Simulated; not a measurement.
# Spin waves in GdCoC₂

GdCoC₂, orthorhombic, space group Amm2 (No. 38), a = 3.643 Å, b = 4.484 Å and c = 6.004 Å. Magnons computed with PBEsol with a Hubbard term (U − J = 6.0 eV on Gd, a chosen value on which the result depends), from exchange couplings between the atomic moments.

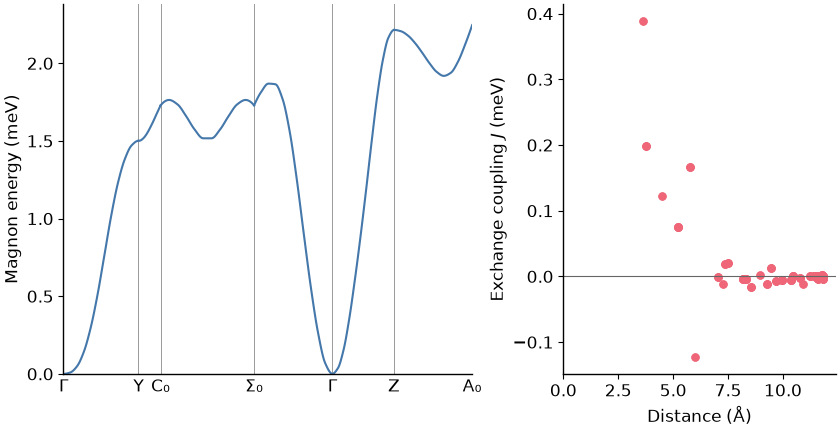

The order computed is ferromagnetic, with moments of 6.98 μB on Gd. Of the magnetic orders that were compared for this material it has the lowest energy; the real crystal may still order differently. The one branch reaches up to 2.2 meV, at A₀. From Γ towards Y the energy starts as the square of the wavevector, as it should in a ferromagnet. The right-hand panel shows the strongest couplings. The largest, 0.4 meV between Gd atoms 3.64 Å apart, favours parallel moments. Energies are minus the sum of J e·e′ over all pairs, each counted twice, with unit vectors e. Spin–orbit coupling, which would open a small gap at Γ, and the damping by electron–hole excitations are left out. In a metal that damping can wash out the upper part of the spectrum.

Whether GdCoC₂ takes this structure at room conditions isn't tested here.

Run time: 7.8 min on 4 threads of AMD EPYC 9R45 (Zen 5), shared host (SCF, exchange couplings and bands, from a saved state, PBEsol+U, spin-polarised, GdCoC2, 4 atoms, k-mesh 12×12×12, cutoff 420 eV). The earlier runs whose files it reads are not counted.
